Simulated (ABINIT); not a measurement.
# FeS2 (Marcasite): one start, several treatments of the self-energy, part 2 of 2

How much does the gap of FeS2 (Marcasite) depend on the approximation to the self-energy?

ABINIT 10.8.3; PBE and many-body steps on it, plane waves. Known limits of the many-body steps: not at the basis limit; no spin polarisation; d states lean on the start; coarse k mesh.

So far. Step 5 (G0W0, Engel-Farid plasmon pole): Against G0W0 in ABINIT (4×2×4 mesh, 102 bands, screening to 114.3 eV, Godby-Needs plasmon pole), the gap moves by −0.180 eV. Step 6 (G0W0, von der Linden-Horsch plasmon pole): Against G0W0 in ABINIT (4×2×4 mesh, 102 bands, screening to 114.3 eV, Godby-Needs plasmon pole), the gap moves by −0.266 eV.

The database entry behind the starting cell differs from later determinations by our own check (an axis about 0.6 % short against later determinations), so it need not match the best structure at ambient conditions.

## 7. One-shot COHSEX

This step: one-shot COHSEX on PBE, plane waves, norm-conserving pseudopotentials.

File run.abi:

```
acell 3*1.0 Angstrom
rprim 
  4.440000000000 0.000000000000 0.000000000000
  0.000000000000 5.390000000000 0.000000000000
  0.000000000000 0.000000000000 3.370000000000
ntypat 2
znucl 26 16
natom 6
typat 1 1 2 2 2 2
xred 
  0.000000000000 0.000000000000 0.000000000000
  0.500000000000 0.500000000000 0.500000000000
  0.203000000000 0.375000000000 0.000000000000
  0.297000000000 0.875000000000 0.500000000000
  0.797000000000 0.625000000000 0.000000000000
  0.703000000000 0.125000000000 0.500000000000
pp_dirpath "pseudos"
pseudos "Fe.upf, S.upf"
ecut 41
ngkpt 4 2 4
nshiftk 1
shiftk 0 0 0
kptopt 1
chksymbreak 0
istwfk *1
occopt 1
irdwfk 1
optdriver 4
nband 102
gwcalctyp 7
ecutsigx 41
symsigma 1
nkptgw 3
kptgw 
  0.2500000000 0.0000000000 0.2500000000
  0.0000000000 0.5000000000 0.5000000000
  0.0000000000 0.0000000000 0.0000000000
bdgw 
  27 30
  27 30
  27 30
ecuteps 4.2
irdscr 1
indata_prefix "in"
outdata_prefix "out"
tmpdata_prefix "tmp"
```

Started as:

```bash
> OMP_NUM_THREADS=1 mpirun -n 8 abinit run.abi > log
```

Numbers of over 12 decimals in the logs are rounded to 6 here.

What it wrote:

```text
.Version 10.8.3 of ABINIT. v10.8.2 released Aug 2026.

 Symmetries : space group Pn n m (# 58); Bravais oP (primitive ortho.)
[... echo of the input left out ...]
== DATASET  1 ==================================================================
-   mpi_nproc: 8, omp_nthreads: 1 (-1 if OMP is not activated)

--- !DatasetInfo
iteration_state: {dtset: 1, }
dimensions: {natom: 6, nkpt: 18, mband: 102, nsppol: 1, nspinor: 1, nspden: 1, mpw: 6852, }
cutoff_energies: {ecut:  41.0, pawecutdg:  -1.0, }
[...]
Band     E0 <VxcDFT>   SigX SigC(E0)      Z dSigC/dE  Sig(E)    E-E0       E
[...]
29  10.585 -13.297  -9.661  -5.258   1.000   0.000 -14.919  -1.622   8.963
       30  10.849 -26.694 -22.250  -4.655   1.000   0.000 -26.905  -0.211  10.638

== END DATASET(S) ==============================================================
================================================================================

 -outvars: echo values of variables after computation  --------
           etotal      0.0000000000E+00
            nband         102
             nkpt          18
          spgroup          58
 [... the other variables as echoed above ...]

 Calculation completed.
```

Wall time 5.5 s (8 MPI ranks of Intel Xeon Platinum 8488C (Sapphire Rapids), shared host); peak memory 2.1 GiB; 42 s of CPU time.

Numbers from this step:

```yaml
quasiparticle_gap_on_the_points_computed: 0.4350 eV
starting_gap_on_the_mesh: 0.8286 eV
k_of_the_valence_top: 0.25, 0, 0.25
k_of_the_conduction_bottom: 0, 0, 0
least_direct_quasiparticle_gap_on_the_computed_points: 0.8780 eV
```

Against G0W0 in ABINIT (4×2×4 mesh, 102 bands, screening to 114.3 eV, Godby-Needs plasmon pole), the gap moves by −0.137 eV.

## 8. One-shot Hartree-Fock

This step: one-shot Hartree-Fock on PBE, plane waves, norm-conserving pseudopotentials.

Edit run.abi of step 7 so:

```diff
@@ -28,4 +28,4 @@
 optdriver 4
-nband 102
-gwcalctyp 7
+nband 32
+gwcalctyp 5
 ecutsigx 41
@@ -41,4 +41,4 @@
   27 30
-ecuteps 4.2
-irdscr 1
+ixc_sigma 40
+fftgw 31
 indata_prefix "in"
```

What it wrote:

```text
.Version 10.8.3 of ABINIT. v10.8.2 released Aug 2026.

 Symmetries : space group Pn n m (# 58); Bravais oP (primitive ortho.)
[... echo of the input left out ...]
== DATASET  1 ==================================================================
-   mpi_nproc: 8, omp_nthreads: 1 (-1 if OMP is not activated)

--- !DatasetInfo
iteration_state: {dtset: 1, }
dimensions: {natom: 6, nkpt: 18, mband: 32, nsppol: 1, nspinor: 1, nspden: 1, mpw: 6852, }
cutoff_energies: {ecut:  41.0, pawecutdg:  -1.0, }
[...]
Band     E0 <VxcDFT>   SigX SigC(E0)      Z dSigC/dE  Sig(E)    E-E0       E
[...]
29  10.585 -13.297  -9.661   0.000   1.000   0.000  -9.661   3.637  14.222
       30  10.849 -26.694 -22.250   0.000   1.000   0.000 -22.250   4.444  15.293

== END DATASET(S) ==============================================================
================================================================================

 -outvars: echo values of variables after computation  --------
           etotal      0.0000000000E+00
            nband          32
             nkpt          18
          spgroup          58
 [... the other variables as echoed above ...]

 Calculation completed.
```

The job ended after 4.6 s (8 MPI ranks; peak memory 1.9 GiB; 35 s of CPU time).

Numbers from this step:

```yaml
quasiparticle_gap_on_the_points_computed: 7.441 eV
starting_gap_on_the_mesh: 0.8286 eV
k_of_the_valence_top: 0, 0, 0
k_of_the_conduction_bottom: 0, 0, 0
least_direct_quasiparticle_gap_on_the_computed_points: 7.441 eV
```

Against G0W0 in ABINIT (4×2×4 mesh, 102 bands, screening to 114.3 eV, Godby-Needs plasmon pole), the gap moves by +6.869 eV.

## 9. The runs together

Times are wall times on 8 MPI ranks of Intel Xeon Platinum 8488C (Sapphire Rapids), shared host, good to a factor of about two. A run's time includes the screening step that it read.

```csv
run,mesh,bands,screening cutoff (eV),DFT gap (eV),gap on the mesh (eV),direct (eV),ε∞ used,time
"G0W0, Godby-Needs plasmon pole",4×2×4,102,114.3,0.829,0.572,0.981,19.40,2.4 min
"G0W0, Engel-Farid plasmon pole",4×2×4,102,114.3,0.829,0.392,0.801,19.40,2.4 min
"G0W0, von der Linden-Horsch plasmon pole",4×2×4,102,114.3,0.829,0.306,0.727,19.40,2.4 min
one-shot COHSEX,4×2×4,102,114.3,0.829,0.435,0.878,19.40,2.3 min
one-shot Hartree-Fock,4×2×4,-,-,0.829,7.441,7.441,-,4.6 s
```

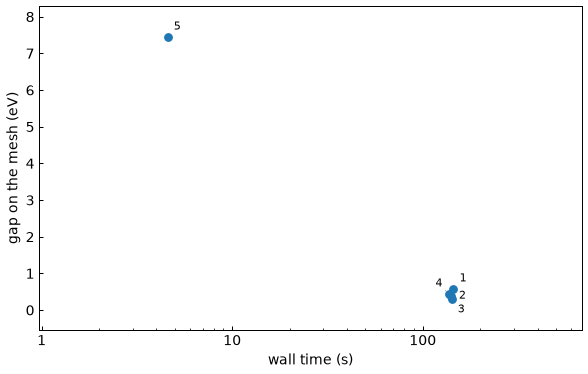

Result against wall time. Points are numbered: 1 G0W0, Godby-Needs plasmon ; 2 G0W0, Engel-Farid plasmon ; 3 G0W0, von der Linden-Horsc; 4 one-shot COHSEX; 5 one-shot Hartree-Fock.

## 10. Outcome

* G0W0, Godby-Needs plasmon pole: 0.572 eV
* G0W0, Engel-Farid plasmon pole: 0.392 eV
* G0W0, von der Linden-Horsch plasmon pole: 0.306 eV
* one-shot COHSEX: 0.435 eV
* one-shot Hartree-Fock: 7.441 eV
* known limits: not at the basis limit; no spin polarisation; d states lean on the start; coarse k mesh

What this shows: G0W0, Engel-Farid plasmon pole: −0.180 eV against G0W0, Godby-Needs plasmon pole. G0W0, von der Linden-Horsch plasmon pole: −0.266 eV against G0W0, Godby-Needs plasmon pole. One-shot COHSEX: −0.137 eV against G0W0, Godby-Needs plasmon pole. One-shot Hartree-Fock: +6.869 eV against G0W0, Godby-Needs plasmon pole. Bare exchange alone opens the gap to 7.44 eV; against G0W0, correlation takes back 6.87 eV. Bands and cutoff are finite, so the gap is not at the basis limit. The miss can reach some tenths of an eV and take either sign; the mesh is an error of its own. In the G0W0 runs levels were corrected at 3 k points alone, so a gap called «on the mesh» is the least over those, and an edge elsewhere would be missed. The 4×2×4 mesh is coarse for this cell, which bears on the long-range parts of exchange and screening. The runs have no spin polarisation. For a closed low-spin shell that is the natural state; where a d or f shell is open it is a constraint, and the gap is then not the crystal's own. With d states at the gap, one-shot GW leans hard on its start.

[Paths, hosts, dates, memory and timing lines, banners, echoed tables and standing remarks are left out of the program output.]

[Logs are printed without paths, hosts, clocks, repeated set-up lines and the standing remarks that a program may print on its own settings, such as how far it seeks lower states.]

[Runs of the session that timed out or met a known fault of the program may be left out.]

[Hosts, paths, dates, database ids (printed as entryN), source tags and the programs' standing remarks are cut or masked in the printed files.]

[G0W0 gaps are taken among the corrected bands and points alone; a level outside them can change the order at an edge.]

[Where the unnamed code stands beside ABINIT at settings called matched, ABINIT's density can come from a denser mesh and the files from another edition; pairs whose starting gaps differed by over 0.03 eV were left out, so agreement reads better than it is.]
